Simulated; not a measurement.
Run report: C6H7In, molecular dynamics

The run: molecular dynamics of C6H7In. Method and program: UKS revPBE/def2-SVP.

The geometry comes from this level: PBE0-D4/def2-TZVP. Figures and captions count atoms from 1; the log counts them from 0 in places.

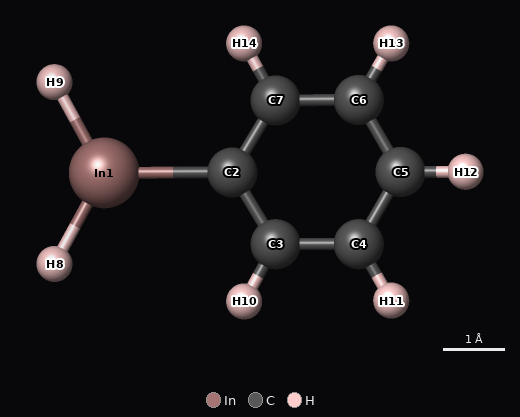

*The structure as given in the input (ball-and-stick view, seen on its broad side; atoms are numbered from 1 in the order of the input). Sticks mark near contacts.*

Bond lengths as drawn: C–C 1.39 to 1.40 Å, C–H 1.08 to 1.09 Å, C–In 2.14 Å and H–In 1.73 Å.

**Summary**

```json
{"quantity": "outcome", "value": "finished"}
{"quantity": "mean temperature over the second half", "value": "406 K"}
{"quantity": "trajectory", "value": "20 steps, 10 fs"}
{"quantity": "ensemble", "value": "nvt_langevin"}
{"quantity": "temperature in the input", "value": "700 K"}
{"quantity": "time step", "value": "0.5 fs"}
{"quantity": "potential energy (last step)", "value": "−11503.5539 eV"}
{"quantity": "SCF solution under orbital rotations (last step)", "value": "stable"}
{"quantity": "largest force (length of the vector) (last step)", "value": "4.986 eV/Å"}
{"quantity": "dipole moment (last step)", "value": "1.58 D"}
{"quantity": "hardware", "value": "4 threads of Arm Neoverse V2, 23 GiB of memory available, shared host"}
{"quantity": "wall time", "value": "67 s (CPU time 4.3 min)"}
{"quantity": "peak memory", "value": "0.75 GiB"}
```

**Notes**

So short a trajectory is not equilibrated. The logged temperature at the start can lie below the typed one, since it is counted over all degrees of freedom. The temperature stays far from the 700 K of the thermostat over the second half: the run isn't equilibrated.

**Input file**
```yaml
crystal:
  periodic: [false, false, false]
  atoms:
    - {symbol: In, position_ang: [-0.245877, -1.848049, 2.155147]}
    - {symbol: C, position_ang: [-0.061616, -0.461834, 0.538452]}
    - {symbol: C, position_ang: [-0.208208, -0.877263, -0.787747]}
    - {symbol: C, position_ang: [-0.089148, 0.020252, -1.839365]}
    - {symbol: C, position_ang: [0.180090, 1.356498, -1.581681]}
    - {symbol: C, position_ang: [0.329527, 1.791176, -0.272811]}
    - {symbol: C, position_ang: [0.209319, 0.888648, 0.774380]}
    - {symbol: H, position_ang: [-0.578665, -3.502682, 1.794584]}
    - {symbol: H, position_ang: [-0.053204, -1.269392, 3.769664]}
    - {symbol: H, position_ang: [-0.419222, -1.919109, -1.010966]}
    - {symbol: H, position_ang: [-0.206450, -0.322652, -2.861638]}
    - {symbol: H, position_ang: [0.273583, 2.059790, -2.401702]}
    - {symbol: H, position_ang: [0.540050, 2.835286, -0.068127]}
    - {symbol: H, position_ang: [0.329820, 1.249321, 1.791820]}
basis:
  gaussian: {orbitals: def2-SVP}
magnetization: {spin_polarized: true, initial_magnetization: 0}
hamiltonian: {xc: {name: revPBE}}
md: {timestep: 0.5 fs, n_steps: 20, ensemble: nvt_langevin, temperature: 700, initial_velocities: maxwell_boltzmann, friction: 0.01, seed: 115}
```

Launch command:
```bash
dft run in.yaml --threads 4 --pin off --events-out ev --progress --plain --max-ram 11315MiB
```

**Log**
```
Functional definition: revPBE
  name "revPBE"
  cite "Zhang & Yang, Phys. Rev. Lett. 80, 890 (1998) doi:10.1103/PhysRevLett.80.890"
  cite "Perdew, Burke & Ernzerhof, Phys. Rev. Lett. 77, 3865 (1996) doi:10.1103/PhysRevLett.77.3865"
  parameter kappa = 1.245
  parameter beta = 0.06672455060314922
  exchange = pbe_x(kappa = kappa, mu = beta*pi^2/3)
  correlation = pbe_c(beta = beta)
1670 factors; their error is unknown
mean field evaluation 1: about -11491.5908 eV, gradient 4.5e1 eV
mean field evaluation 2: about -11438.9980 eV, gradient 9.6e1 eV
mean field evaluation 4: about -11503.4918 eV, gradient 9.0e0 eV
mean field evaluation 8: about -11503.9182 eV, gradient 2.3e-1 eV
mean field evaluation 16: about -11503.8365 eV, gradient 2.2e-3 eV
mean field -11503.83647118 eV, -422.7581927353 hartree, gradient 1.2e-5 eV, S^2 0.000000; 0 other end points of the search recorded, 0 dependent functions left out
the calculation of the forces begins
reference -11503.83653482 eV, -422.7581950742 hartree; 32, 32 occupied and 113, 113 virtual orbitals, 1670 factors
md step     0: t =     0.00 fs  T =   650.0 K  F+E_penalty+E_count = -11503.83647118 eV  E_kin = 1.176266 eV  (36 SCF iters)
these checks for a lower state are left out or cut short: starts, cluster_reference, orbital_swaps, neighbouring_geometries, increment
1670 factors; their error is unknown
mean field -11503.79763854 eV, -422.7567656621 hartree, gradient 2.2e-5 eV, S^2 0.000000; 0 other end points of the search recorded, 0 dependent functions left out
[... from here on the field's lines of each further geometry are left out, up to the last ...]
md step     1: t =     0.50 fs  T =   638.3 K  F+E_penalty+E_count = -11503.79763854 eV  E_kin = 1.155087 eV  (35 SCF iters)
md step     2: t =     1.00 fs  T =   611.8 K  F+E_penalty+E_count = -11503.71151270 eV  E_kin = 1.107209 eV  (35 SCF iters)
md step     3: t =     1.50 fs  T =   540.9 K  F+E_penalty+E_count = -11503.60493493 eV  E_kin = 0.978844 eV  (35 SCF iters)
md step     4: t =     2.00 fs  T =   486.9 K  F+E_penalty+E_count = -11503.51335160 eV  E_kin = 0.881136 eV  (34 SCF iters)
md step     5: t =     2.50 fs  T =   433.0 K  F+E_penalty+E_count = -11503.45844032 eV  E_kin = 0.783643 eV  (33 SCF iters)
md step     6: t =     3.00 fs  T =   426.6 K  F+E_penalty+E_count = -11503.43924558 eV  E_kin = 0.772023 eV  (35 SCF iters)
md step     7: t =     3.50 fs  T =   423.2 K  F+E_penalty+E_count = -11503.44029236 eV  E_kin = 0.765860 eV  (35 SCF iters)
md step     8: t =     4.00 fs  T =   408.1 K  F+E_penalty+E_count = -11503.43852542 eV  E_kin = 0.738577 eV  (35 SCF iters)
md step     9: t =     4.50 fs  T =   424.4 K  F+E_penalty+E_count = -11503.41905850 eV  E_kin = 0.767985 eV  (35 SCF iters)
md step    10: t =     5.00 fs  T =   402.4 K  F+E_penalty+E_count = -11503.38338208 eV  E_kin = 0.728195 eV  (35 SCF iters)
md step    11: t =     5.50 fs  T =   395.6 K  F+E_penalty+E_count = -11503.34343052 eV  E_kin = 0.715876 eV  (35 SCF iters)
md step    12: t =     6.00 fs  T =   372.0 K  F+E_penalty+E_count = -11503.30932682 eV  E_kin = 0.673178 eV  (35 SCF iters)
md step    13: t =     6.50 fs  T =   373.8 K  F+E_penalty+E_count = -11503.28481437 eV  E_kin = 0.676385 eV  (35 SCF iters)
md step    14: t =     7.00 fs  T =   355.2 K  F+E_penalty+E_count = -11503.27778733 eV  E_kin = 0.642711 eV  (35 SCF iters)
md step    15: t =     7.50 fs  T =   364.6 K  F+E_penalty+E_count = -11503.29109066 eV  E_kin = 0.659706 eV  (35 SCF iters)
md step    16: t =     8.00 fs  T =   369.7 K  F+E_penalty+E_count = -11503.31844137 eV  E_kin = 0.669092 eV  (35 SCF iters)
md step    17: t =     8.50 fs  T =   391.2 K  F+E_penalty+E_count = -11503.35983639 eV  E_kin = 0.707904 eV  (36 SCF iters)
md step    18: t =     9.00 fs  T =   450.9 K  F+E_penalty+E_count = -11503.41697436 eV  E_kin = 0.815977 eV  (36 SCF iters)
md step    19: t =     9.50 fs  T =   472.4 K  F+E_penalty+E_count = -11503.48293647 eV  E_kin = 0.854948 eV  (36 SCF iters)
the calculation of the forces begins
reference -11503.55387065 eV, -422.7478073576 hartree; 32, 32 occupied and 113, 113 virtual orbitals, 1670 factors
1670 factors; their error is unknown
mean field -11503.55380588 eV, -422.7478049774 hartree, gradient 1.5e-5 eV, S^2 0.000000; 1 other end points of the search recorded, 0 dependent functions left out
the calculation of the forces begins
reference -11503.55387065 eV, -422.7478073576 hartree; 32, 32 occupied and 113, 113 virtual orbitals, 1670 factors
md step    20: t =    10.00 fs  T =   515.8 K  F+E_penalty+E_count = -11503.55380588 eV  E_kin = 0.933482 eV  (39 SCF iters)
```

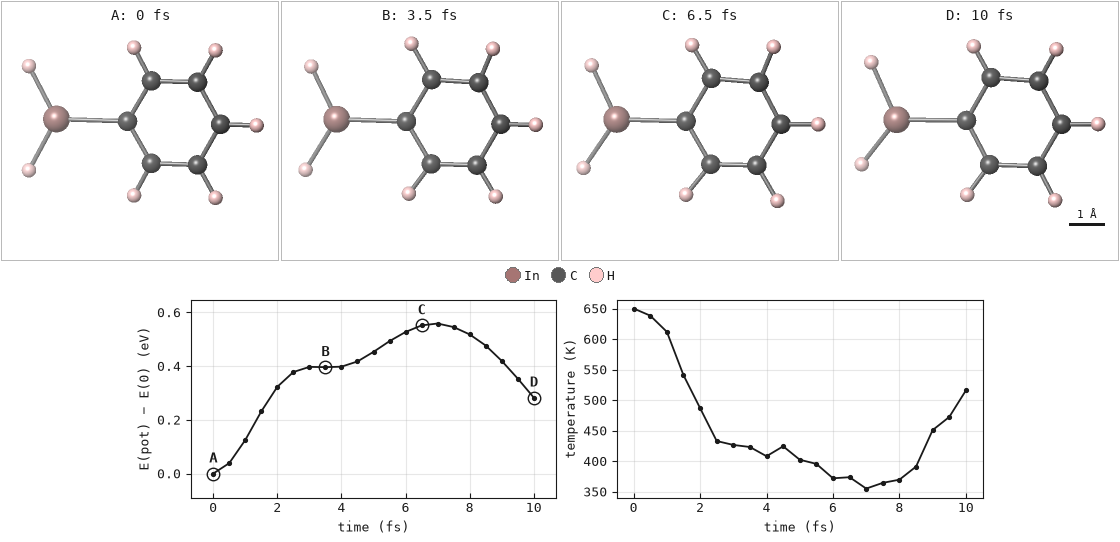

*Frames of the molecular dynamics (ball-and-stick, seen at a tilt) above the curves, on which the letters mark them.*

The trajectory kept here has 21 frames over 10 fs. The temperature starts at 650 K, ranges from 355 to 650 K and averages 406 K over the second half. The potential energy ends 0.283 eV above its first value. After an unweighted best fit of the last frame on the first, the root-mean-square displacement is 0.12 Å, and H8 has moved furthest (0.28 Å).

```
Total energy: -11503.55387065 eV, -422.7478073576 hartree
Atom 0 at    -0.238209    -1.846299     2.158166 Å, force    -0.022375    -0.141267     1.442518 eV/Å
Atom 1 at    -0.030804    -0.461022     0.576449 Å, force     0.370524     1.442509    -0.748868 eV/Å
Atom 2 at    -0.215290    -0.941623    -0.769714 Å, force     0.326672     1.348863     0.983682 eV/Å
Atom 3 at    -0.196689    -0.021856    -1.844758 Å, force     0.367949     0.171760    -0.298448 eV/Å
Atom 4 at     0.070229     1.362303    -1.598355 Å, force     0.525030    -0.237634    -0.020113 eV/Å
Atom 5 at     0.355431     1.831623    -0.296630 Å, force    -0.310758    -1.010910     1.036404 eV/Å
Atom 6 at     0.279026     0.951431     0.832024 Å, force    -1.023709    -2.409873    -4.242831 eV/Å
Atom 7 at    -0.762474    -3.516618     2.146608 Å, force     0.050480     0.014178    -0.189228 eV/Å
Atom 8 at     0.060569    -1.127310     3.794852 Å, force    -0.043395    -0.186008    -0.337066 eV/Å
Atom 9 at    -0.296405    -2.027670    -0.868946 Å, force    -0.278294    -0.180044    -0.566097 eV/Å
Atom 10 at    -0.278067    -0.392910    -2.896086 Å, force    -0.123117     0.239622     0.444298 eV/Å
Atom 11 at     0.217164     2.100269    -2.418426 Å, force    -0.327507    -0.452350     0.021801 eV/Å
Atom 12 at     0.641726     2.869126    -0.107036 Å, force    -0.000660     0.375764    -0.166940 eV/Å
Atom 13 at     0.408060     1.270281     1.803747 Å, force     0.489160     1.025390     2.640889 eV/Å
Dipole moment:     0.057281     0.113774    -0.304119 e Å
```

**Trajectory as extended XYZ (Å, eV, eV/Å), 7 of the 21 frames kept, from step=0 to step=20**
```
14
Properties=species:S:1:pos:R:3:forces:R:3 step=0 time_fs=0.0 energy=-11503.83647 temperature=650.0
In   -0.2459   -1.8480    2.1551   -0.0224  -0.1939   0.2249
C    -0.0616   -0.4618    0.5385   -0.0434  -0.3181   0.3717
C    -0.2082   -0.8773   -0.7877   -0.0926  -0.4595  -0.0913
C    -0.0891    0.0203   -1.8394   -0.0495  -0.1469  -0.4258
C     0.1801    1.3565   -1.5817    0.0411   0.3088  -0.3604
C     0.3295    1.7912   -0.2728    0.0882   0.4355   0.0897
C     0.2093    0.8886    0.7744    0.0514   0.1524   0.4493
H    -0.5787   -3.5027    1.7946   -0.0643  -0.3155  -0.0573
H    -0.0532   -1.2694    3.7697    0.0335   0.0996   0.3093
H    -0.4192   -1.9191   -1.0110   -0.1179  -0.5782  -0.1368
H    -0.2064   -0.3227   -2.8616   -0.0674  -0.1975  -0.5836
H     0.2736    2.0598   -2.4017    0.0536   0.4042  -0.4713
H     0.5401    2.8353   -0.0681    0.1205   0.5964   0.1186
H     0.3298    1.2493    1.7918    0.0692   0.2129   0.5630
14
Properties=species:S:1:pos:R:3:forces:R:3 step=3 time_fs=1.5 energy=-11503.60493 temperature=540.9
In   -0.2448   -1.8475    2.1541   -0.1239  -0.6073   0.1423
C    -0.0590   -0.4735    0.5467    0.2181   0.9284   0.0731
C    -0.2046   -0.8831   -0.7925   -0.0210  -0.2871   0.9679
C    -0.1047    0.0113   -1.8340    0.2661   1.1228   1.5661
C     0.1573    1.3590   -1.5812    0.0536  -0.6523   0.0748
C     0.3339    1.7985   -0.2922    0.0117  -0.1761   1.5346
C     0.2219    0.9021    0.7798   -0.0679  -0.3526   1.4737
H    -0.6163   -3.5315    1.8425    0.0031  -0.0153  -0.0308
H    -0.0379   -1.2528    3.7413    0.0669   0.1715   0.5362
H    -0.3873   -1.9318   -0.9444   -0.2237  -0.9117  -0.5614
H    -0.2032   -0.2903   -2.8085   -0.3519  -1.0711  -3.0187
H     0.2837    2.0449   -2.3757    0.0604   1.0242  -1.3770
H     0.5647    2.8145   -0.0327    0.1949   1.0823  -0.1164
H     0.3467    1.2636    1.8618   -0.0864  -0.2558  -1.2644
14
Properties=species:S:1:pos:R:3:forces:R:3 step=7 time_fs=3.5 energy=-11503.44029 temperature=423.2
In   -0.2436   -1.8462    2.1542   -0.2501  -1.0656   0.1151
C    -0.0525   -0.4859    0.5581    0.4515   2.1538  -0.3580
C    -0.2041   -0.8918   -0.7961   -0.0593  -1.1698   1.9668
C    -0.1271    0.0019   -1.8265    0.1504   1.0246  -0.2771
C     0.1304    1.3581   -1.5792    0.2187  -0.4264  -0.8178
C     0.3402    1.8059   -0.3120    0.1802   0.1246   3.2105
C     0.2395    0.9198    0.7894   -0.3121  -1.1757   1.6642
H    -0.6612   -3.5622    1.9032    0.0887   0.3043  -0.0282
H    -0.0216   -1.2301    3.7115    0.1075   0.2543   0.7825
H    -0.3564   -1.9750   -0.8745   -0.1670  -0.1390  -0.8542
H    -0.2226   -0.2909   -2.8390   -0.2240  -0.6622  -1.5349
H     0.2861    2.0552   -2.3787   -0.1085   0.5511  -1.0226
H     0.5968    2.8162    0.0051    0.0570   0.6653  -0.5906
H     0.3638    1.2786    1.9186   -0.1329  -0.4392  -2.2559
14
Properties=species:S:1:pos:R:3:forces:R:3 step=10 time_fs=5.0 energy=-11503.38338 temperature=402.4
In   -0.2419   -1.8453    2.1548   -0.2818  -1.1357   0.3149
C    -0.0476   -0.4900    0.5657    0.5242   2.6003  -0.6626
C    -0.2072   -0.8999   -0.7955   -0.0750  -2.0322   2.3354
C    -0.1450   -0.0035   -1.8228   -0.0286   0.3520  -2.7201
C     0.1115    1.3562   -1.5789    0.4610   0.4028  -1.9008
C     0.3452    1.8092   -0.3198    0.4078   0.8733   3.9838
C     0.2519    0.9317    0.7991   -0.5159  -1.7888   0.9729
H    -0.6900   -3.5653    1.9513    0.1157   0.3592  -0.0597
H    -0.0078   -1.2166    3.7116    0.1096   0.2374   0.7275
H    -0.3389   -2.0209   -0.8484   -0.0912   0.8799  -0.9078
H    -0.2378   -0.3217   -2.9067   -0.0237   0.1016   0.9300
H     0.2831    2.0816   -2.4029   -0.3497  -0.3772  -0.0453
H     0.6200    2.8415    0.0201   -0.1937  -0.2263  -0.9929
H     0.3721    1.2713    1.9163   -0.0589  -0.2462  -1.9753
14
Properties=species:S:1:pos:R:3:forces:R:3 step=13 time_fs=6.5 energy=-11503.28481 temperature=373.8
In   -0.2404   -1.8449    2.1557   -0.2736  -1.0303   0.6553
C    -0.0436   -0.4871    0.5706    0.5571   2.6510  -0.7604
C    -0.2103   -0.9095   -0.7911   -0.0144  -2.1665   2.2879
C    -0.1629   -0.0113   -1.8230   -0.0347   0.1019  -3.7155
C     0.0962    1.3560   -1.5820    0.6007   0.8249  -2.3113
C     0.3481    1.8141   -0.3206    0.4891   1.1230   3.9603
C     0.2623    0.9410    0.8122   -0.7680  -2.2965  -0.8185
H    -0.7184   -3.5634    2.0069    0.1366   0.3727  -0.0979
H     0.0037   -1.1955    3.7291    0.0813   0.1390   0.4637
H    -0.3220   -2.0512   -0.8385   -0.0971   1.3667  -0.8721
H    -0.2555   -0.3539   -2.9616    0.0652   0.5391   2.2264
H     0.2728    2.1051   -2.4301   -0.5034  -1.0263   0.6716
H     0.6362    2.8689    0.0115   -0.3589  -0.8026  -1.1202
H     0.3760    1.2609    1.8747    0.1201   0.2038  -0.5692
14
Properties=species:S:1:pos:R:3:forces:R:3 step=17 time_fs=8.5 energy=-11503.35984 temperature=391.2
In   -0.2389   -1.8450    2.1571   -0.1778  -0.6311   1.1317
C    -0.0357   -0.4750    0.5748    0.4994   2.1735  -0.7582
C    -0.2130   -0.9277   -0.7796    0.1685  -0.5637   1.5919
C    -0.1822   -0.0186   -1.8320    0.1196  -0.0777  -2.6763
C     0.0793    1.3588   -1.5902    0.6469   0.6158  -1.5052
C     0.3525    1.8237   -0.3118    0.1595   0.2225   2.6989
C     0.2750    0.9493    0.8277   -1.1172  -2.8886  -4.2635
H    -0.7484   -3.5437    2.0871    0.1158   0.2408  -0.1560
H     0.0271   -1.1605    3.7644    0.0209  -0.0366   0.0149
H    -0.3075   -2.0470   -0.8520   -0.1813   0.8046  -0.6927
H    -0.2680   -0.3829   -2.9560    0.0157   0.6245   2.0518
H     0.2455    2.1160   -2.4364   -0.4937  -1.0963   0.7169
H     0.6416    2.8783   -0.0470   -0.2570  -0.4832  -0.7005
H     0.3888    1.2546    1.8071    0.4807   1.0955   2.5464
14
Properties=species:S:1:pos:R:3:forces:R:3 step=20 time_fs=10.0 energy=-11503.55381 temperature=515.8
In   -0.2382   -1.8463    2.1582   -0.0224  -0.1413   1.4425
C    -0.0308   -0.4610    0.5764    0.3705   1.4425  -0.7489
C    -0.2153   -0.9416   -0.7697    0.3267   1.3489   0.9837
C    -0.1967   -0.0219   -1.8448    0.3679   0.1718  -0.2984
C     0.0702    1.3623   -1.5984    0.5250  -0.2376  -0.0201
C     0.3554    1.8316   -0.2966   -0.3108  -1.0109   1.0364
C     0.2790    0.9514    0.8320   -1.0237  -2.4099  -4.2428
H    -0.7625   -3.5166    2.1466    0.0505   0.0142  -0.1892
H     0.0606   -1.1273    3.7949   -0.0434  -0.1860  -0.3371
H    -0.2964   -2.0277   -0.8689   -0.2783  -0.1800  -0.5661
H    -0.2781   -0.3929   -2.8961   -0.1231   0.2396   0.4443
H     0.2172    2.1003   -2.4184   -0.3275  -0.4523   0.0218
H     0.6417    2.8691   -0.1070   -0.0007   0.3758  -0.1669
H     0.4081    1.2703    1.8037    0.4892   1.0254   2.6409
```
